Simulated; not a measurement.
# Pt_B (0) in a 54-atom cell of BP (F-43m)

How does the lattice of BP (F-43m) respond to Pt_B at charge 0, and which states lie at the filling edge? The model is a cell of 54 host atoms with 1 B taken out and 1 Pt put in.

Program: an electronic-structure code. Level of theory: plane-wave PAW DFT, r2SCAN and PBEsol; relaxation and single points of a defect supercell. Results are calculated unless marked as measured.

### Step 1. Set-up

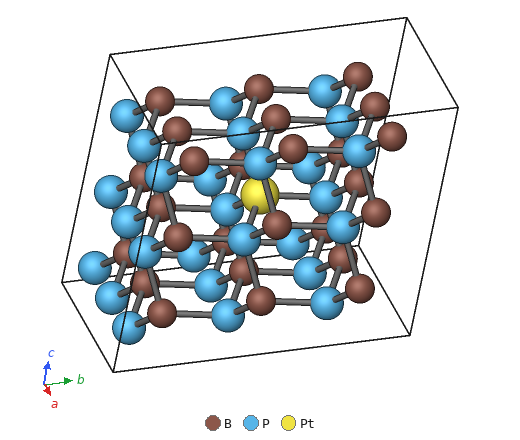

The cell as given, slightly off an axis (boron brown, phosphorus blue, platinum yellow).

The cell holds 54 atoms: 26 B, 27 P and 1 Pt. Its edges and angles: a = 9.623 Å, b = 9.623 Å, c = 9.623 Å, α = 60.0°, β = 60.0°, γ = 60.0°. It derives from BP (space group F-43m). Nearest the centre at fractional (0.667, 0.333, 0.667): Pt47 at 0.00 Å, P22 at 1.96 Å, P40 at 1.96 Å, P24 at 1.96 Å, P28 at 1.96 Å, B41 at 3.21 Å, B35 at 3.21 Å, B29 at 3.21 Å.

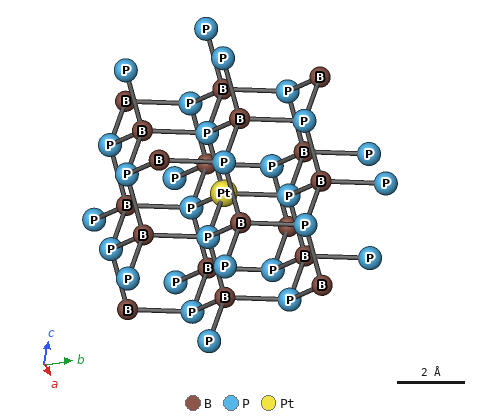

The atoms within 5 Å of the centre.

Screening for the image-charge correction: ε∞ = 9.31, ε0 = 9.42, computed on the host (DFPT, PBEsol, on the r2SCAN cell), and a cell off the functional's own equilibrium shifts the ionic part.

The cell's shortest repeat is 9.6 Å.

The run is spin-polarised, with the moment locked to 1 μB.

### Step 2. Geometry, r2SCAN

Each atom starts 0.05 Å or so off its site in a random direction: a symmetric start keeps its symmetry, and would miss off-centre moves and Jahn–Teller distortions. Forces are taken on a 2×2×2 shifted mesh. The electron count is odd, so at least one spin is unpaired; this run locks the moment at 1 μB.

File q0_M1.relax/input.yaml:

```yaml
crystal:
  lattice:
    - [0.0, 6.80455623, 6.80455623]
    - [6.80455623, 0.0, 6.80455623]
    - [6.80455623, 6.80455623, 0.0]
  atoms:
    - { symbol: B, position: [0.0, 0.0, 0.0] }
    - { symbol: P, position: [0.25, 0.25, 0.25] }
    - { symbol: B, position: [0.0, 0.0, 0.33333333] }
    - { symbol: P, position: [0.25, 0.25, 0.58333333] }
    - { symbol: B, position: [0.0, 0.0, 0.66666667] }
    - { symbol: P, position: [0.25, 0.25, 0.91666667] }
    - { symbol: B, position: [0.0, 0.33333333, 0.0] }
    - { symbol: P, position: [0.25, 0.58333333, 0.25] }
    - { symbol: B, position: [0.0, 0.33333333, 0.33333333] }
    - { symbol: P, position: [0.25, 0.58333333, 0.58333333] }
    - { symbol: B, position: [0.0, 0.33333333, 0.66666667] }
    - { symbol: P, position: [0.25, 0.58333333, 0.91666667] }
    - { symbol: B, position: [0.0, 0.66666667, 0.0] }
    - { symbol: P, position: [0.25, 0.91666667, 0.25] }
    - { symbol: B, position: [0.0, 0.66666667, 0.33333333] }
    - { symbol: P, position: [0.25, 0.91666667, 0.58333333] }
    - { symbol: B, position: [0.0, 0.66666667, 0.66666667] }
    - { symbol: P, position: [0.25, 0.91666667, 0.91666667] }
    - { symbol: B, position: [0.33333333, 0.0, 0.0] }
    - { symbol: P, position: [0.58333333, 0.25, 0.25] }
    - { symbol: B, position: [0.33333333, 0.0, 0.33333333] }
    - { symbol: P, position: [0.58333333, 0.25, 0.58333333] }
    - { symbol: B, position: [0.33333333, 0.0, 0.66666667] }
    - { symbol: P, position: [0.58333333, 0.25, 0.91666667] }
    - { symbol: B, position: [0.33333333, 0.33333333, 0.0] }
    - { symbol: P, position: [0.58333333, 0.58333333, 0.25] }
    - { symbol: B, position: [0.33333333, 0.33333333, 0.33333333] }
    - { symbol: P, position: [0.58333333, 0.58333333, 0.58333333] }
    - { symbol: B, position: [0.33333333, 0.33333333, 0.66666667] }
    - { symbol: P, position: [0.58333333, 0.58333333, 0.91666667] }
    - { symbol: B, position: [0.33333333, 0.66666667, 0.0] }
    - { symbol: P, position: [0.58333333, 0.91666667, 0.25] }
    - { symbol: B, position: [0.33333333, 0.66666667, 0.33333333] }
    - { symbol: P, position: [0.58333333, 0.91666667, 0.58333333] }
    - { symbol: B, position: [0.33333333, 0.66666667, 0.66666667] }
    - { symbol: P, position: [0.58333333, 0.91666667, 0.91666667] }
    - { symbol: B, position: [0.66666667, 0.0, 0.0] }
    - { symbol: P, position: [0.91666667, 0.25, 0.25] }
    - { symbol: B, position: [0.66666667, 0.0, 0.33333333] }
    - { symbol: P, position: [0.91666667, 0.25, 0.58333333] }
    - { symbol: B, position: [0.66666667, 0.0, 0.66666667] }
    - { symbol: P, position: [0.91666667, 0.25, 0.91666667] }
    - { symbol: B, position: [0.66666667, 0.33333333, 0.0] }
    - { symbol: P, position: [0.91666667, 0.58333333, 0.25] }
    - { symbol: B, position: [0.66666667, 0.33333333, 0.33333333] }
    - { symbol: P, position: [0.91666667, 0.58333333, 0.58333333] }
    - { symbol: Pt, position: [0.66666667, 0.33333333, 0.66666667] }
    - { symbol: P, position: [0.91666667, 0.58333333, 0.91666667] }
    - { symbol: B, position: [0.66666667, 0.66666667, 0.0] }
    - { symbol: P, position: [0.91666667, 0.91666667, 0.25] }
    - { symbol: B, position: [0.66666667, 0.66666667, 0.33333333] }
    - { symbol: P, position: [0.91666667, 0.91666667, 0.58333333] }
    - { symbol: B, position: [0.66666667, 0.66666667, 0.66666667] }
    - { symbol: P, position: [0.91666667, 0.91666667, 0.91666667] }
  host:
    repeats: [3, 3, 3]
    atoms:
      - { symbol: B, position: [0.0, 0.0, 0.0] }
      - { symbol: P, position: [0.75, 0.75, 0.75] }
basis:
  ecutwfc: 500
  xc_grid: 2
hamiltonian:
  xc: r2scan
  pseudopotentials: { kind: paw, paw: { folder: soft_1 } }
kpoints:
  mp_grid: { grid: [2, 2, 2], shift: [0.5, 0.5, 0.5] }
magnetization:
  spin_polarized: true
  initial_magnetization: 1
  spin_locking: { lock_magnetization: hard }
scf:
  occupations: { method: fixed }
  max_iter: 80
output:
  forces: true
  charged_corrections:
    epsilon: 9.31
    static_epsilon: 9.42
    defect_position: [0.666667, 0.333333, 0.666667]
relax:
  f_tol: 0.02
  max_steps: 80
  random_displacement: { amplitude: 0.05, seed: 3086 }
checkpoint:
  write: "../q0_M1.relax.run"
  compress: false
  write_wavefunctions: true
  write_every: 100000
```

The run is started by

```
> dft run input.yaml --threads 4 --pin off --max-ram 7536MiB --backend cpu --events-out ev --progress --plain --runs-dir out
```

Numbers of over 12 decimals in the logs are rounded to 6 here.

What it wrote:

```text
[... repeated set-up lines and file paths are left out, and long positions are rounded to six places ...]
Warning: This run holds its total moment fixed (magnetization.spin_locking.lock_magnetization: hard) and mixes its density by anderson or broyden (scf.mixing.algorithm, typed or taken by auto). [...]
Engine: dft, aarch64-unknown-linux-gnu
Pseudopotentials: kind: paw
Pseudopotential: B, paw, valence charge 3, recommended cutoff 500 eV (meta_gga), soft_1/B.paw
Pseudopotential: P, paw, valence charge 5, recommended cutoff 500 eV (meta_gga), soft_1/P.paw
Pseudopotential: Pt, paw, valence charge 18, recommended cutoff 500 eV (meta_gga), soft_1/Pt.paw
Functional definition: r2SCAN
  parameter k0 = 0.174
  parameter k1 = 0.065
  parameter a1 = 4.9479
  exchange = r2scan_x(k0 = k0, k1 = k1, a1 = a1)
  correlation = r2scan_c
Crystal: 54 atoms, lattice volume = 630.129 Å³
Basis set: ecut = 500 eV, 16049 PW (Γ), exchange–correlation on 144×144×144 points (8 copies of the dense FFT grid, shifted against one another)
Bands: 170, of which v1, the nominal top of the filled ones, is band 116 counted from 1 (115 counted from 0)
Symmetry: 1 space group operations
k-points: 4 of 8 (time reversal used)
Non-local potential: B, projectors of the file, l = 0: 2, l = 1: 2, l = 2: 1
Non-local potential: P, projectors of the file, l = 0: 2, l = 1: 2, l = 2: 1
Non-local potential: Pt, projectors of the file, l = 0: 3, l = 1: 2, l = 2: 2, l = 3: 1
PAW form: soft (Blöchl's): semilocal exchange-correlation on the pseudo side does not see the compensation charge
PAW frozen core: B, regenerated for the run's functional (the file was generated under x = pbe(κ = 0.804, μ = 0.219515), c = pbe(β = 0.066725))
PAW frozen core: P, regenerated for the run's functional (the file was generated under x = pbe(κ = 0.804, μ = 0.219515), c = pbe(β = 0.066725))
PAW frozen core: Pt, regenerated for the run's functional (the file was generated under x = pbe(κ = 0.804, μ = 0.219515), c = pbe(β = 0.066725))
PAW one-centre angular grid: B, 302 points (default); XC on 223 of its mesh's 2233 points in the sphere
PAW one-centre angular grid: P, 302 points (default); XC on 160 Gauss nodes
PAW one-centre angular grid: Pt, 590 points (default); XC on 160 Gauss nodes
Initial density: superposition of atomic densities (chi_scale 0.1, normalization cell)
Starting moments: Σ|m| = 1 μB on 54 of 54 sites
Initial wavefunctions: pseudopotential atomic-orbital guess
Functional: x = r2scan, c = r2scan; τ floored in thin density (d = 2e-4 eV/Å³)
SCF iter   1: F=—  HF=-37132.390774 eV  |F-HF|=—  |Δ(HF+E_count)|=         —  Δρ=4.38e-2 (↑4.34e-2 ↓4.38e-2)  dr2=5.45e1  dr2_τ=1.44e0  dr2_m=2.93e-2  M=1.000 μB ∫|m|=1.003 μB  β_m=1.20  ethr=3.10e-3  ⟨swp⟩=6.0  Hψ=4824  notcnv=0  defer=408
preconditioner: auto → Resta (q_TF=auto, 2.308 Å⁻¹)  ε∞=4.6  [insulator: Δε(μ)=0.156 eV  Ē_g=11.655 eV  n_scr=136 (ndim 8)  ℏωp=22.1 eV  f_vac=0.000  ε∞_Penn≈4.6]
spin=Collinear: Resta preconditioning applied to the charge; magnetization (m = ρ↑ − ρ↓) channel mixes plain (no charge-response kernel on spin).
SCF iter   2: F=—  HF=-37125.153217 eV  |F-HF|=—  |Δ(HF+E_count)|=    7.24e0  Δρ=2.95e-2 (↑2.95e-2 ↓2.93e-2)  dr2=2.21e1  dr2_τ=8.20e-2  dr2_m=1.74e-3  M=1.000 μB ∫|m|=1.055 μB  β_m=1.20  ethr=3.10e-3  ⟨swp⟩=3.0  Hψ=2133  notcnv=0  defer=415  κ⁻¹=1.0e0(r=1)
SCF iter   3: F=—  HF=-37122.174224 eV  |F-HF|=—  |Δ(HF+E_count)|=    2.98e0  Δρ=1.27e-2 (↑1.27e-2 ↓1.26e-2)  dr2=3.79e0  dr2_τ=1.60e-2  dr2_m=1.37e-3  M=1.000 μB ∫|m|=1.104 μB  β_m=1.20  ethr=3.10e-3  ⟨swp⟩=3.0  Hψ=1898  notcnv=0  defer=415  κ⁻¹=7.5e-2(r=2)
SCF iter   4: F=—  HF=-37121.917921 eV  |F-HF|=—  |Δ(HF+E_count)|=   2.56e-1  Δρ=5.33e-3 (↑5.27e-3 ↓5.33e-3)  dr2=7.56e-1  dr2_τ=3.03e-3  dr2_m=2.62e-4  M=1.000 μB ∫|m|=1.091 μB  β_m=1.20  ethr=1.64e-3  ⟨swp⟩=3.0  Hψ=2085  notcnv=0  defer=418  κ⁻¹=1.6e-2(r=3)
SCF iter   5: F=—  HF=-37121.904385 eV  |F-HF|=—  |Δ(HF+E_count)|=   1.35e-2  Δρ=2.06e-3 (↑2.02e-3 ↓2.06e-3)  dr2=1.12e-1  dr2_τ=3.60e-4  dr2_m=7.56e-5  M=1.000 μB ∫|m|=1.077 μB  β_m=1.20  ethr=3.27e-4  ⟨swp⟩=3.0  Hψ=1624  notcnv=0  defer=419  κ⁻¹=1.1e-3(r=4)
SCF iter   6: F=—  HF=-37121.907077 eV  |F-HF|=—  |Δ(HF+E_count)|=   2.69e-3  Δρ=6.20e-4 (↑5.89e-4 ↓6.20e-4)  dr2=5.73e-3  dr2_τ=1.68e-4  dr2_m=1.46e-4  M=1.000 μB ∫|m|=1.084 μB  β_m=1.20  ethr=4.86e-5  ⟨swp⟩=2.0  Hψ=1680  notcnv=0  defer=420  κ⁻¹=2.0e-4(r=5)
SCF iter   7: F=—  HF=-37121.909403 eV  |F-HF|=—  |Δ(HF+E_count)|=   2.33e-3  Δρ=4.64e-4 (↑4.61e-4 ↓4.64e-4)  dr2=2.55e-3  dr2_τ=8.04e-5  dr2_m=2.41e-6  M=1.000 μB ∫|m|=1.081 μB  β_m=1.20  ethr=2.48e-6  ⟨swp⟩=2.0  Hψ=2267  notcnv=0  defer=420  κ⁻¹=1.9e-5(r=6)
SCF iter   8: F=—  HF=-37121.910884 eV  |F-HF|=—  |Δ(HF+E_count)|=   1.48e-3  Δρ=1.35e-4 (↑1.35e-4 ↓1.19e-4)  dr2=2.90e-4  dr2_τ=9.16e-6  dr2_m=5.34e-6  M=1.000 μB ∫|m|=1.080 μB  β_m=1.20  ethr=1.10e-6  ⟨swp⟩=2.0  Hψ=1667  notcnv=0  defer=420  κ⁻¹=4.1e-6(r=7)
SCF iter   9: F=—  HF=-37121.911023 eV  |F-HF|=—  |Δ(HF+E_count)|=   1.39e-4  Δρ=3.40e-5 (↑3.40e-5 ↓3.26e-5)  dr2=2.46e-5  dr2_τ=5.41e-7  dr2_m=1.29e-7  M=1.000 μB ∫|m|=1.081 μB  β_m=1.20  ethr=1.25e-7  ⟨swp⟩=2.0  Hψ=1897  notcnv=0  defer=420  κ⁻¹=1.3e-6(r=8)
SCF iter  10: F=-37121.911016 eV  HF=-37121.911022 eV  |F-HF|=5.62e-6  |Δ(HF+E_count)|=   1.43e-6  Δρ=1.68e-5 (↑1.66e-5 ↓1.68e-5)  dr2=5.46e-6  dr2_τ=1.89e-7  dr2_m=1.76e-8  M=1.000 μB ∫|m|=1.081 μB  ethr=4.33e-9  ⟨swp⟩=5.0  Hψ=3639  notcnv=0
SCF 1 converged in 10 iterations: F = -37121.911016 eV  dr2 = 5.46e-6
  greatest PAW one-centre occupation: 1.000 electrons in one spin orbital (limit 2), on the Pt atom at site 46 (counted from 0), in its partial waves of l = 0
relax step   1: F+E_penalty+E_count = -37121.91101593 eV  Δ(F+E_penalty+E_count) = +0.000e0 eV  max|allowed force component| = 8.186e0 eV/Å  Δτ_max = 0.0000 Å  (10 SCF iters, dr2 threshold 1.00e-5 eV, accepted)
[... the SCF cycles and remarks between the steps are left out from here to the last step ...]
relax step   2: F+E_penalty+E_count = -37127.66037460 eV  Δ(F+E_penalty+E_count) = -5.749e0 eV  max|allowed force component| = 2.149e0 eV/Å  Δτ_max = 0.1949 Å  (7 SCF iters, dr2 threshold 1.00e-4 eV, accepted)
relax step   3: F+E_penalty+E_count = -37128.72321241 eV  Δ(F+E_penalty+E_count) = -1.063e0 eV  max|allowed force component| = 1.552e-1 eV/Å  Δτ_max = 0.1113 Å  (7 SCF iters, dr2 threshold 1.00e-4 eV, accepted)
relax step   4: F+E_penalty+E_count = -37128.73499831 eV  Δ(F+E_penalty+E_count) = -1.179e-2 eV  max|allowed force component| = 5.885e-2 eV/Å  Δτ_max = 0.0192 Å  (8 SCF iters, dr2 threshold 1.51e-6 eV, accepted)
relax step   5: F+E_penalty+E_count = -37128.73599423 eV  Δ(F+E_penalty+E_count) = -9.959e-4 eV  max|allowed force component| = 2.391e-2 eV/Å  Δτ_max = 0.0072 Å  (9 SCF iters, accepted)
relax step   6: F+E_penalty+E_count = -37128.73614006 eV  Δ(F+E_penalty+E_count) = -1.458e-4 eV  max|allowed force component| = 1.006e-2 eV/Å  Δτ_max = 0.0029 Å  (8 SCF iters, accepted)
relax step   7: F+E_penalty+E_count = -37128.73618892 eV  Δ(F+E_penalty+E_count) = -4.887e-5 eV  max|allowed force component| = 7.670e-3 eV/Å  Δτ_max = 0.0024 Å  (8 SCF iters, accepted)
SCF iter   1: F=—  HF=-37128.735930 eV  |F-HF|=—  |Δ(HF+E_count)|=         —  Δρ=7.06e-5 (↑7.06e-5 ↓5.98e-5)  dr2=6.57e-5  dr2_τ=3.12e-4  dr2_m=2.32e-6  M=1.000 μB ∫|m|=1.087 μB  β_m=1.20  ethr=2.72e-7  ⟨swp⟩=5.2  Hψ=2737  notcnv=0  defer=420
SCF iter   2: F=—  HF=-37128.736220 eV  |F-HF|=—  |Δ(HF+E_count)|=   2.90e-4  Δρ=7.38e-5 (↑7.38e-5 ↓5.35e-5)  dr2=7.64e-5  dr2_τ=5.74e-7  dr2_m=1.21e-6  M=1.000 μB ∫|m|=1.087 μB  β_m=1.20  ethr=2.84e-8  ⟨swp⟩=2.9  Hψ=2358  notcnv=0  defer=411  κ⁻¹=1.0e0(r=1)
SCF iter   3: F=—  HF=-37128.736220 eV  |F-HF|=—  |Δ(HF+E_count)|=   2.47e-7  Δρ=6.12e-5 (↑6.12e-5 ↓4.66e-5)  dr2=5.34e-5  dr2_τ=4.61e-7  dr2_m=5.78e-7  M=1.000 μB ∫|m|=1.087 μB  β_m=1.20  ethr=2.84e-8  ⟨swp⟩=1.2  Hψ=989  notcnv=0  defer=411  κ⁻¹=7.6e-3(r=2)
SCF iter   4: F=—  HF=-37128.736219 eV  |F-HF|=—  |Δ(HF+E_count)|=   1.30e-6  Δρ=1.18e-5 (↑8.68e-6 ↓1.18e-5)  dr2=2.31e-6  dr2_τ=3.46e-8  dr2_m=1.14e-7  M=1.000 μB ∫|m|=1.087 μB  β_m=1.20  ethr=2.31e-8  ⟨swp⟩=2.5  Hψ=1915  notcnv=0  defer=411  κ⁻¹=3.0e-4(r=3)
SCF iter   5: F=—  HF=-37128.736219 eV  |F-HF|=—  |Δ(HF+E_count)|=   7.45e-7  Δρ=7.82e-6 (↑6.64e-6 ↓7.82e-6)  dr2=8.98e-7  dr2_τ=8.11e-9  dr2_m=9.48e-9  M=1.000 μB ∫|m|=1.087 μB  β_m=1.20  ethr=9.98e-10  ⟨swp⟩=3.0  Hψ=1926  notcnv=0  defer=411  κ⁻¹=2.3e-4(r=4)
SCF iter   6: F=—  HF=-37128.736219 eV  |F-HF|=—  |Δ(HF+E_count)|=   2.28e-7  Δρ=2.07e-6 (↑2.07e-6 ↓1.88e-6)  dr2=6.46e-8  dr2_τ=8.89e-10  dr2_m=2.23e-9  M=1.000 μB ∫|m|=1.087 μB  β_m=1.20  ethr=4.33e-11  ⟨swp⟩=3.4  Hψ=4650  notcnv=0  κ⁻¹=9.0e-5(r=5)
SCF iter   7: F=—  HF=-37128.736220 eV  |F-HF|=—  |Δ(HF+E_count)|=   4.24e-8  Δρ=1.06e-6 (↑9.32e-7 ↓1.06e-6)  dr2=1.76e-8  dr2_τ=2.11e-10  dr2_m=6.28e-10  M=1.000 μB ∫|m|=1.087 μB  β_m=1.20  ethr=2.80e-11  ⟨swp⟩=4.4  Hψ=3464  notcnv=0  κ⁻¹=2.7e-5(r=6)
SCF iter   8: F=-37128.736220 eV  HF=-37128.736220 eV  |F-HF|=2.32e-9  |Δ(HF+E_count)|=   1.37e-8  Δρ=5.47e-7 (↑5.47e-7 ↓5.43e-7)  dr2=6.31e-9  dr2_τ=8.69e-11  dr2_m=4.53e-11  M=1.000 μB ∫|m|=1.087 μB  ethr=7.60e-12  ⟨swp⟩=4.1  Hψ=3298  notcnv=0
SCF 8 converged in 8 iterations: F = -37128.736220 eV  dr2 = 6.31e-9
relax step   8: F+E_penalty+E_count = -37128.73621953 eV  Δ(F+E_penalty+E_count) = -3.061e-5 eV  max|allowed force component| = 6.788e-3 eV/Å  Δτ_max = 0.0028 Å  (8 SCF iters, accepted)
NSCF: frozen V_eff on 4 k-points
the band table was solved once a step of the walk had ended and its energy, with any forces and stress, was formed, with the checks that follow a solve (8249 applications of the Hamiltonian). They found nothing against the state; [...]
iter 1 solved again at ethr=2.73e-12 eV; its pass at ethr=3.10e-3 eV (dr2=6.31e-9 eV) is discarded
SCF iter   1: F=—  HF=-37128.736220 eV  |F-HF|=—  |Δ(HF+E_count)|=         —  Δρ=5.47e-7 (↑5.47e-7 ↓5.43e-7)  dr2=6.30e-9  dr2_τ=8.71e-11  dr2_m=4.59e-11  M=1.000 μB ∫|m|=1.087 μB  β_m=1.20  ethr=2.73e-12  ⟨swp⟩=1.0  Hψ=3792  notcnv=0
SCF iter   2: F=-37128.736220 eV  HF=-37128.736220 eV  |F-HF|=1.59e-9  |Δ(HF+E_count)|=   1.54e-9  Δρ=4.14e-7 (↑4.12e-7 ↓4.14e-7)  dr2=3.73e-9  dr2_τ=4.04e-11  dr2_m=1.18e-11  M=1.000 μB ∫|m|=1.087 μB  ethr=2.73e-12  ⟨swp⟩=2.6  Hψ=2321  notcnv=0
SCF 9 converged in 2 iterations: F = -37128.736220 eV  dr2 = 3.73e-9
NSCF: frozen V_eff on 4 k-points
the band table was solved once a step of the walk had ended and its energy, with any forces and stress, was formed, with the checks that follow a solve (4967 applications of the Hamiltonian). They found nothing against the state; [...]
SCF converged after 2 iterations
Stability not checked: this state was not tested for a lower state beside it, because the mixer in use, unlike msr1, does not test its closes by its own steps (another_mixer; see scf.mixing.algorithm and scf.lower_state_search)
Magnetization: 1.0000 μB (116.0000 up, 115.0000 down)
Absolute magnetization: 1.0899 μB (∫|ρ↑−ρ↓|, with the PAW one-centre terms)
Spin contamination: 0.0063 ħ² per cell (⟨S²⟩ above its minimum at these occupations)
Per-site moments (μB) at R_I (Å): [(0.000246586, 0.808960), (0.0050552, 0.801532), (-0.000440953, 0.809204), [... 51 left out ...]
Free energy (F): -37128.736220 eV
Harris-Foulkes:  -37128.736220 eV  (|F-HF|=1.59e-9)
Internal energy: -37128.736220 eV  (E = F + TS)
E sigma→0 (E₀):  -37128.736220 eV
Fermi energy:    10.925869 (↑ 11.046048, ↓ 10.667271) eV
--- Per-component energies (eV) ---
  E_band       = 200.165794
  E_kinetic    = 3832.062287
  E_local      = -4946.347414  (includes V_loc(G=0)·N_el)
  E_nonlocal   = 1249.588337
  E_hartree    = 1867.792911
  E_xc         = -2937.589917
  E_vxc        = -3214.516977  (∫ρ·V_xc dr)
  E_paw        = -26864.709534  (= ΣΔE_a)
  E_vpaw       = -608.777116  (= ΣTr[D̂ρ^β])
  E_aug_tail   = 0.000748  (compensation charges beyond the density's cutoff)
  E_vtau       = 152.570105  (kinetic-family band-sum trace: ∫τ·v_τ [+ j·A + Jᵃ·Aᵃ] dr)
  E_ewald      = -9326.369782
  E_core_change = -3.163855  (= ΣΔE_core)
  E_smearing   = -0.000000  (= −TS)
  E_closure    = -0.000000  (closes the sum)
  Σ components = -37128.736220   (vs F -37128.736220, Δ=0.00e0)
--- Forces (eV/Å), atoms counted from 1 ---
  atom   1  B      0.00034136    -0.00105493    -0.00053202
  atom   2  P      0.00020792    -0.00177313    -0.00023190
  [... 19 atoms left out ...]
  atom  22  P      0.00354269     0.00252148     0.00295991
  [... 1 atom left out ...]
  atom  24  P      0.00171602     0.00135024    -0.00353706
  atom  25  B     -0.00080976    -0.00030490     0.00018444
  [... 2 atoms left out ...]
  atom  28  P     -0.00219108    -0.00285956     0.00463334
  atom  29  B     -0.00301339    -0.00049615    -0.00101844
  [... 5 atoms left out ...]
  atom  35  B     -0.00196971     0.00275521    -0.00393380
  [... 4 atoms left out ...]
  atom  40  P      0.00251257    -0.00667258     0.00116624
  atom  41  B     -0.00073310    -0.00159048    -0.00151905
  [... 3 atoms left out ...]
  atom  45  B     -0.00118378    -0.00042804    -0.00297399
  [... 1 atom left out ...]
  atom  47  Pt    -0.00492513     0.00217270    -0.00100971
  [... 7 atoms left out ...]
  max |Σ_I F_I| component: 6.50e-3 eV/Å
--- Band table (eV; the first three rows and the last of 8) ---
  k-point 0 ↑: bands = ["-91.2416", "-44.8937", "-44.8887", "-44.8681", [... 162 left out ...] "16.1812", "16.2280", "16.3955", "16.4922"]
  k-point 1 ↑: bands = ["-91.2416", "-44.8937", "-44.8887", "-44.8681", [... 162 left out ...] "16.1443", "16.1824", "16.2938", "16.3373"]
  [... further k-points left out ...]
--- Relaxed structure (8 steps of the walk, 8 accepted, 0 SCFs on fresh bases) ---
  F+E_penalty+E_count = -37128.73621953 eV   max|allowed force component| = 6.788e-3 eV/Å
  atoms:
    - { symbol: B, position: [-0.000465, 0.000588, -0.000863] }
    - { symbol: P, position: [0.250014, 0.250400, 0.248820] }
    [... 19 atoms left out ...]
    - { symbol: P, position: [0.571234, 0.239297, 0.571113] }
    [... 1 atom left out ...]
    - { symbol: P, position: [0.573040, 0.243300, 0.942830] }
    - { symbol: B, position: [0.330221, 0.334290, 0.001137] }
    [... 2 atoms left out ...]
    - { symbol: P, position: [0.572809, 0.611362, 0.575104] }
    - { symbol: B, position: [0.329187, 0.333611, 0.665414] }
    [... 5 atoms left out ...]
    - { symbol: B, position: [0.330081, 0.669460, 0.666104] }
    [... 4 atoms left out ...]
    - { symbol: P, position: [0.949785, 0.239715, 0.571734] }
    - { symbol: B, position: [0.666067, -0.003509, 0.665419] }
    [... 3 atoms left out ...]
    - { symbol: B, position: [0.666075, 0.333629, 0.328252] }
    [... 1 atom left out ...]
    - { symbol: Pt, position: [0.669697, 0.330894, 0.662304] }
    [... 7 atoms left out ...]
```

The job ended after 7.2 min (4 threads of Arm Neoverse V2, shared host; peak memory 3.7 GiB).

[end of part 1 of 3]

[Logs are printed without paths, hosts, clocks, repeated set-up lines and the standing remarks that a program may print on its own settings, such as how far it seeks lower states.]

[Hosts, paths, dates, database ids (printed as entryN), source tags and the programs' standing remarks are cut or masked in the printed files.]

[A defect's name tells the site on which it was built; relaxed atoms can leave that site.]

[For some hosts the program warned that the k-mesh of the response run may be too coarse for force constants and the static dielectric constant; such warnings are not shown here.]
